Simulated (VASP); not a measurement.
## Lattice of SnAs across functionals and dispersion corrections

Which functional gives the lattice of SnAs as experiment finds it, and is a dearer one worth its cost? The levels: LDA, PBEsol, r2SCAN, r2SCAN + rVV10, optB86b-vdW, PBEsol + D3(BJ) and HSE06. LASPH is on for some levels and off for others; the table marks which. The start is a computed cell from the Materials Project.

Main program and level: VASP 6.6.1; LDA; plane waves and PAW (Sn_d, As), in the first sound run; inputs show where later runs differ.

Experimental background.

“Detailed magneto-heat capacity analysis of SnAs topological superconductor” (2022, arxiv:2202.10664) reports for SnAs, NaCl-type (rock salt), by powder XRD, Rietveld refinement (crystal grown by two-step solid state reaction): lattice constant a (cubic a) 5.721 Å [measurement temperature not stated, presumably room temperature].

Report form: the programs' logs are mostly left out.

## Step 1: The structure

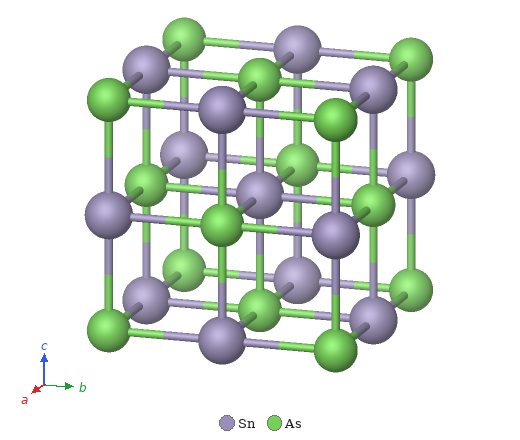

The starting structure, seen slightly off an axis (tin purple, arsenic green). This picture shows the conventional cell, with its axes. Some periodic images of atoms are drawn too.

Coordinates:

```cif
data_structure
_symmetry_space_group_name_H-M 'Fm-3m'
_symmetry_Int_Tables_number 225
_cell_length_a 5.7537
_cell_length_b 5.7537
_cell_length_c 5.7537
_cell_angle_alpha 90.000
_cell_angle_beta 90.000
_cell_angle_gamma 90.000
_cell_volume 190.48
loop_
_atom_site_label
_atom_site_type_symbol
_atom_site_symmetry_multiplicity
_atom_site_Wyckoff_symbol
_atom_site_fract_x
_atom_site_fract_y
_atom_site_fract_z
_atom_site_occupancy
Sn1 Sn 4 b 0.50000 0.00000 0.00000 1
As1 As 4 a 0.00000 0.00000 0.00000 1
```

## Step 2: Relaxation with LDA, k-mesh 8×8×8

The start need not lie at this functional's minimum. ISIF = 3 frees volume, shape and positions, and EDIFFG sets the threshold on forces and stress at which the search stops. LDA, the lowest rung, knows the local density alone.

INCAR reads:

```
SYSTEM = SnAs
PREC = Accurate
ENCUT = 520
EDIFF = 1E-06
NELM = 100
ISMEAR = -1
SIGMA = 0.05
LREAL = .FALSE.
ALGO = Normal
GGA = CA
NBANDS = 15
LORBIT = 11
LWAVE = .FALSE.
LCHARG = .FALSE.
KPAR = 2
IBRION = 2
NSW = 60
ISIF = 3
EDIFFG = -0.01
```

POSCAR reads:

```
SnAs
1.0
    0.0000000000      2.8768709376      2.8768709376
    2.8768709376      0.0000000000      2.8768709376
    2.8768709376      2.8768709376      0.0000000000
Sn As
1 1
Direct
    0.5000000000      0.5000000000      0.5000000000
    0.0000000000      0.0000000000      0.0000000000
```

KPOINTS reads:

```
Automatic mesh
0
Gamma
8 8 8
0 0 0
```

PAW data sets: Sn_d and As (PBE family, release 64).

Command:

```bash
> mpirun -np 2 vasp_std
```

The job ended after 19 s (2 MPI ranks of Intel Xeon Platinum 8259CL at 2.50GHz (Skylake/Cascade Lake), shared host; peak memory 0.32 GiB; 38 s of CPU time).

This run has no spin polarisation. Its electron count is odd, so without a moment it is a metal by construction. The k-mesh is coarse for a metal. The PAW data sets were made with PBE, though LDA sets exist; this is a small mismatch. The run keeps the 48 symmetry operations of its start, so it cannot find a distortion of lower symmetry.

Step by step:

```csv
step,energy less that of the first step (eV),largest force (eV/Å),pressure (GPa),volume (Å³)
1,0.0000,0.0000,-2.70,47.62
2,-0.0114,0.0000,1.56,44.91
3,-0.0157,0.0000,0.01,45.81
```

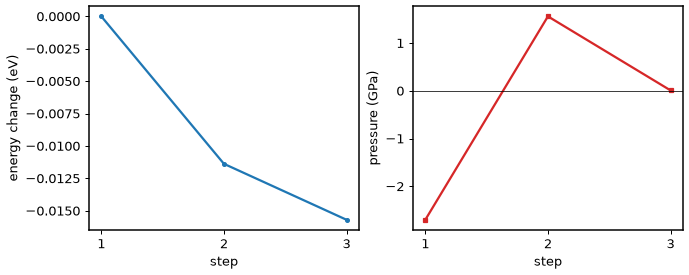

Energy and pressure along the relaxation.

```csv
"conventional cell, symmetrised",before,after,change
a (Å),5.754,5.680,-1.3 %
b (Å),5.754,5.680,-1.3 %
c (Å),5.754,5.680,-1.3 %
volume (Å³/atom),23.81,22.91,-3.8 %
```

Final coordinates:

```xyz
2
Lattice="0.0000 2.8400 2.8400 2.8400 0.0000 2.8400 2.8400 2.8400 0.0000" Properties=species:S:1:pos:R:3 pbc="T T T"
Sn    2.8400    2.8400    2.8400
As    0.0000    0.0000    0.0000
```

This step gave:

* electrons: 19
* bands: 15
* irreducible k-points: 29
* symmetry operations: 48
* free energy (TOTEN): -10.08 eV
* energy at zero smearing: -10.08 eV
* Fermi energy: 6.918 eV
* pressure: 0.009293 GPa
* metallic: yes
* SCF cycles over all ionic steps: 27

It ends with forces that vanish by symmetry and a pressure of 0.01 GPa. The conventional cell has a = 5.680 Å.

## Step 3: Relaxation with PBEsol, k-mesh 8×8×8

This step: PBEsol; plane waves and PAW (Sn_d, As) (VASP 6.6.1).

PBEsol restores the gradient expansion of exchange and is tuned for the cells of solids.

Changes to INCAR since step 2:

```diff
@@ -9,3 +9,3 @@
 ALGO = Normal
-GGA = CA
+GGA = PS
 NBANDS = 15
```

POSCAR is that of step 2.

KPOINTS is that of step 2.

Command:

```bash
> mpirun -np 2 vasp_std
```

Wall time 21 s (2 MPI ranks); peak memory 0.34 GiB.

The PAW data sets were made with PBE, which is usual practice but a small mismatch for other functionals.

Relaxation path:

```csv
step,energy less that of the first step (eV),largest force (eV/Å),pressure (GPa),volume (Å³)
1,0.0000,0.0000,-1.29,47.62
2,-0.0026,0.0000,0.65,46.32
3,-0.0035,0.0000,0.00,46.76
```

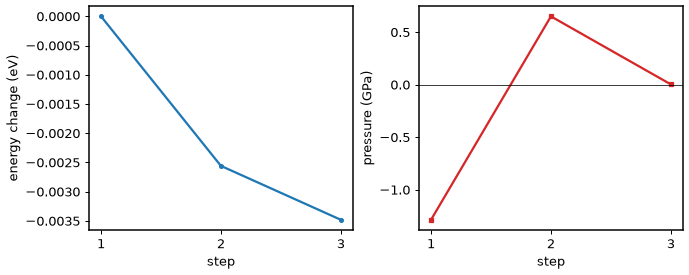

Energy and pressure along the relaxation.

```csv
"conventional cell, symmetrised",before,after,change
a (Å),5.754,5.719,-0.6 %
b (Å),5.754,5.719,-0.6 %
c (Å),5.754,5.719,-0.6 %
volume (Å³/atom),23.81,23.38,-1.8 %
```

The relaxed structure:

```xyz
2
Lattice="0.0000 2.8594 2.8594 2.8594 0.0000 2.8594 2.8594 2.8594 0.0000" Properties=species:S:1:pos:R:3 pbc="T T T"
Sn    2.8594    2.8594    2.8594
As    0.0000    0.0000    0.0000
```

This step gave:

* free energy (TOTEN): -9.511 eV
* energy at zero smearing: -9.506 eV
* Fermi energy: 6.836 eV
* pressure: 0.003792 GPa
* SCF cycles over all ionic steps: 26

It ends at 23.38 Å³/atom, -1.8 % from the start, with 0.00 GPa left. The conventional cell has a = 5.719 Å.

## Step 4: Relaxation with r2SCAN, k-mesh 8×8×8

This step: r2SCAN; plane waves and PAW (Sn_d, As) (VASP 6.6.1).

r2SCAN adds the kinetic-energy density, costs more than a GGA and is run with LASPH.

Changes to INCAR since step 3:

```diff
@@ -9,3 +9,4 @@
 ALGO = Normal
-GGA = PS
+METAGGA = R2SCAN
+LASPH = .TRUE.
 NBANDS = 15
```

POSCAR is that of step 3.

KPOINTS is that of step 3.

Command:

```bash
> mpirun -np 2 vasp_std
```

Elapsed: 38 s, on 2 MPI ranks; peak memory 0.33 GiB; 74 s of CPU time.

Little changed from the start: no atom moved by 0.005 Å and no cell edge by 0.1 %.

It ends at 23.81 Å³/atom, under 0.05 % from the start, with 0.04 GPa left. The conventional cell has a = 5.754 Å.

## Step 5: Relaxation with r2SCAN + rVV10, k-mesh 8×8×8

This step: r2SCAN with rVV10; plane waves and PAW (Sn_d, As) (VASP 6.6.1).

LUSE_VDW switches on a nonlocal correlation term for dispersion.

Changes to INCAR since step 4:

```diff
@@ -10,2 +10,6 @@
 METAGGA = R2SCAN
+LUSE_VDW = .TRUE.
+IVDW_NL = 2
+BPARAM = 11.95
+CPARAM = 0.0093
 LASPH = .TRUE.
```

POSCAR is that of step 4.

KPOINTS is that of step 4.

Command:

```bash
> mpirun -np 2 vasp_std
```

Wall time 3.5 min (2 MPI ranks); peak memory 0.56 GiB.

The steps of the relaxation:

```csv
step,energy less that of the first step (eV),largest force (eV/Å),pressure (GPa),volume (Å³)
1,0.0000,0.0000,-0.74,47.62
2,-0.0009,0.0000,0.39,46.86
3,-0.0012,0.0000,0.02,47.11
```

```csv
"conventional cell, symmetrised",before,after,change
a (Å),5.754,5.733,-0.4 %
b (Å),5.754,5.733,-0.4 %
c (Å),5.754,5.733,-0.4 %
volume (Å³/atom),23.81,23.56,-1.1 %
```

Final coordinates:

```cif
data_structure
_symmetry_space_group_name_H-M 'P 1'
_symmetry_Int_Tables_number 1
_cell_length_a 4.0540
_cell_length_b 4.0540
_cell_length_c 4.0540
_cell_angle_alpha 60.000
_cell_angle_beta 60.000
_cell_angle_gamma 60.000
_cell_volume 47.11
loop_
_atom_site_label
_atom_site_type_symbol
_atom_site_fract_x
_atom_site_fract_y
_atom_site_fract_z
_atom_site_occupancy
Sn1 Sn 0.50000 0.50000 0.50000 1
As2 As 0.00000 0.00000 0.00000 1
```

It ends at 23.56 Å³/atom, -1.1 % from the start, with 0.02 GPa left. The conventional cell has a = 5.733 Å. Against plain r2SCAN, the dispersion term moves a by -0.4 %.

## Step 6: Relaxation with optB86b-vdW, k-mesh 8×8×8

This step: optB86b-vdW; plane waves and PAW (Sn_d, As) (VASP 6.6.1).

optB86b-vdW pairs nonlocal correlation with a less repulsive exchange of B86b form.

Changes to INCAR since step 5:

```diff
@@ -9,7 +9,7 @@
 ALGO = Normal
-METAGGA = R2SCAN
+GGA = MK
+AGGAC = 0
 LUSE_VDW = .TRUE.
-IVDW_NL = 2
-BPARAM = 11.95
-CPARAM = 0.0093
+PARAM1 = 0.1234
+PARAM2 = 1
 LASPH = .TRUE.
```

POSCAR is that of step 5.

KPOINTS is that of step 5.

Command:

```bash
> mpirun -np 2 vasp_std
```

Elapsed: 1.9 min, on 2 MPI ranks; peak memory 0.72 GiB.

It ends at 24.11 Å³/atom, +1.3 % from the start, with -0.02 GPa left. The conventional cell has a = 5.778 Å.

## Step 7: Relaxation with PBEsol + D3(BJ), k-mesh 8×8×8

This step: PBEsol with D3(BJ); plane waves and PAW (Sn_d, As) (VASP 6.6.1).

A dispersion term adds the long-range attraction that semilocal functionals lack. D3 with Becke-Johnson damping keeps a finite attraction at short range.

Changes to INCAR since step 6:

```diff
@@ -9,8 +9,4 @@
 ALGO = Normal
-GGA = MK
-AGGAC = 0
-LUSE_VDW = .TRUE.
-PARAM1 = 0.1234
-PARAM2 = 1
-LASPH = .TRUE.
+GGA = PS
+IVDW = 12
 NBANDS = 15
```

POSCAR is that of step 6.

KPOINTS is that of step 6.

Command:

```bash
> mpirun -np 2 vasp_std
```

It took 22 s on 2 MPI ranks; peak memory 0.37 GiB; 43 s of CPU time.

It ends at 22.50 Å³/atom, -5.5 % from the start, with 0.00 GPa left. The conventional cell has a = 5.646 Å. Against plain PBEsol, the dispersion term moves a by -1.3 %.

## Step 8: Starting orbitals for the hybrid

This step: LDA; plane waves and PAW (Sn_d, As) (VASP 6.6.1).

A hybrid converges badly from random orbitals, so a cheap semilocal run writes a WAVECAR on the same mesh first.

INCAR reads:

```
SYSTEM = SnAs
PREC = Accurate
ENCUT = 520
EDIFF = 1E-05
NELM = 100
ISMEAR = -1
SIGMA = 0.05
LREAL = .FALSE.
ALGO = Normal
GGA = CA
NBANDS = 15
LORBIT = 11
LWAVE = .TRUE.
LCHARG = .FALSE.
KPAR = 2
```

POSCAR is that of step 7.

KPOINTS reads:

```
Automatic mesh
0
Gamma
4 4 4
0 0 0
```

Command:

```bash
> mpirun -np 2 vasp_std
```

It took 3.2 s on 2 MPI ranks; peak memory 0.27 GiB.

At this level the cell is under a tension of 3.2 GPa, so at these settings it is away from equilibrium.

Numbers from this step:

| Property | Result |
| --- | --- |
| SCF cycles | 10 |
| irreducible k-points | 8 |
| free energy (TOTEN) | -10.11 eV |
| energy at zero smearing | -10.11 eV |
| Fermi energy | 6.078 eV |
| pressure | -3.241 GPa |

## Step 9: Relaxation with HSE06, k-mesh 4×4×4

This step: HSE06; plane waves and PAW (Sn_d, As) (VASP 6.6.1).

HSE06 mixes in a quarter of exact exchange at short range, at far higher cost; in semiconductors this cures much of the gap error, while metals seldom gain.

INCAR reads:

```
SYSTEM = SnAs
PREC = Accurate
ENCUT = 520
EDIFF = 1E-06
NELM = 100
ISMEAR = -1
SIGMA = 0.05
LREAL = .FALSE.
ALGO = Normal
LHFCALC = .TRUE.
AEXX = 0.25
GGA = PE
HFSCREEN = 0.2
LASPH = .TRUE.
NBANDS = 15
PRECFOCK = Fast
LORBIT = 11
LWAVE = .FALSE.
LCHARG = .FALSE.
KPAR = 2
IBRION = 2
NSW = 60
ISIF = 3
EDIFFG = -0.01
```

POSCAR is that of step 8.

KPOINTS is that of step 8.

The WAVECAR or CHGCAR of an earlier step is read.

Command:

```bash
> mpirun -np 2 vasp_std
```

Wall time 6.2 min (2 MPI ranks); peak memory 0.52 GiB.

The k-mesh is coarse for exact exchange; levels may shift by about 0.1 eV on a finer one.

It ends at 23.33 Å³/atom, -2.0 % from the start, with 0.00 GPa left. The conventional cell has a = 5.715 Å.

## Step 10: The cells as a table

This step: relaxed cells at several levels; plane waves and PAW (VASP 6.6.1).

Derived from the runs above.

Lengths are those of the conventional cell; cost is the wall time of each run, as given at its step, times its ranks, without the set-up around it; LASPH differs between rows, which moves results and costs too. Results by level, by row:

```csv
level,volume (Å³/atom),change from the start (%),a (Å),cost (core minutes),LASPH
LDA,22.91,-3.8,5.68,0.64,off
PBEsol,23.38,-1.8,5.719,0.7,off
r2SCAN,23.81,0,5.754,1.27,on
r2SCAN + rVV10,23.56,-1.1,5.733,7,on
optB86b-vdW,24.11,1.3,5.778,3.7,on
PBEsol + D3(BJ),22.5,-5.5,5.646,0.733,off
HSE06,23.33,-2,5.715,12.4,on
```

## Step 11: Outcome

```json
{"volume, LDA": "22.91 Å³/atom", "volume, PBEsol": "23.38 Å³/atom", "volume, r2SCAN": "23.81 Å³/atom", "volume, r2SCAN + rVV10": "23.56 Å³/atom", "volume, optB86b-vdW": "24.11 Å³/atom", "volume, PBEsol + D3(BJ)": "22.50 Å³/atom", "volume, HSE06": "23.33 Å³/atom"}
```

**Reading.** For SnAs the levels give volumes between 22.50 Å³/atom (PBEsol + D3(BJ)) and 24.11 Å³/atom (optB86b-vdW), a spread of 7.2 %, while the cost of the finished runs spans a factor of 19. Within 1 % of experiment on every length: LDA, PBEsol, r2SCAN, r2SCAN + rVV10, optB86b-vdW and HSE06. The nearest, PBEsol, is among the cheap ones. Thermal and zero-point expansion, often some tenths of a per cent in length, bear on this order: with the measured lengths lowered by an assumed 0.4 % the nearest becomes HSE06. The costs hold the number of ionic steps as well as the price of the functional. Adding rVV10 to r2SCAN changes the volume by -1.1 % (a by -0.4 %). Adding D3(BJ) to PBEsol changes the volume by -3.8 % (a by -1.3 %). Within 0.02 Å all end in space group Fm-3m; the runs can't lower the symmetry of the start. The k-sampling is coarse for a metal, so the Fermi level, pressures and the shape of the cell carry errors. LASPH is on for some levels and off for others, so differences between them are not the functional's alone. Each is a single relaxation on the plane waves of the start cell, so larger changes of volume carry a basis-set error that was not tested here.

Computed beside measured:

```
              quantity  measured             LDA          PBEsol          r2SCAN  r2SCAN + rVV10     optB86b-vdW  PBEsol + D3(BJ)           HSE06
lattice constant a (Å)     5.721  5.680 (-0.7 %)  5.719 (-0.0 %)  5.754 (+0.6 %)  5.733 (+0.2 %)  5.778 (+1.0 %)   5.646 (-1.3 %)  5.715 (-0.1 %)
```

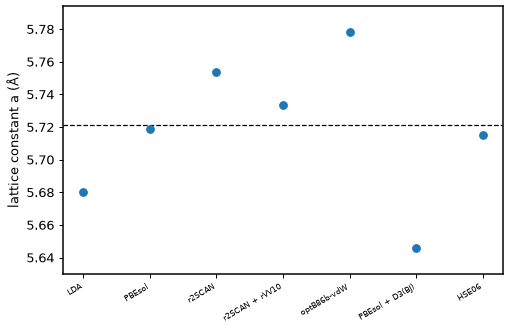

The lattice constant a by level; the dashed line is the measured value.

Measured values from arxiv:2202.10664 (2022).

How well it matches: For the lattice constant a, of the levels listed nearest comes PBEsol (-0.0 %, good agreement) and farthest PBEsol + D3(BJ) (-1.3 %, fair agreement). The grades are ours: good and fair within 0.7 and 1.5 % for the lattice constant a. Zero-point motion and thermal expansion are not in the computed lattice constants.

[Lines on the potential files, build, host, timing and source positions are cut from VASP's logs without a mark.]

[Logs are printed without paths, hosts, clocks, repeated set-up lines and the standing remarks that a program may print on its own settings, such as how far it seeks lower states.]

[Hosts, paths, dates, database ids (printed as entryN), source tags and the programs' standing remarks are cut or masked in the printed files.]

[A measured line is paired with the nearest computed mode of its activity, which favours agreement.]

[In band tables of VASP the shares of atoms and orbitals are scaled to a sum of 1 inside the atoms' spheres.]
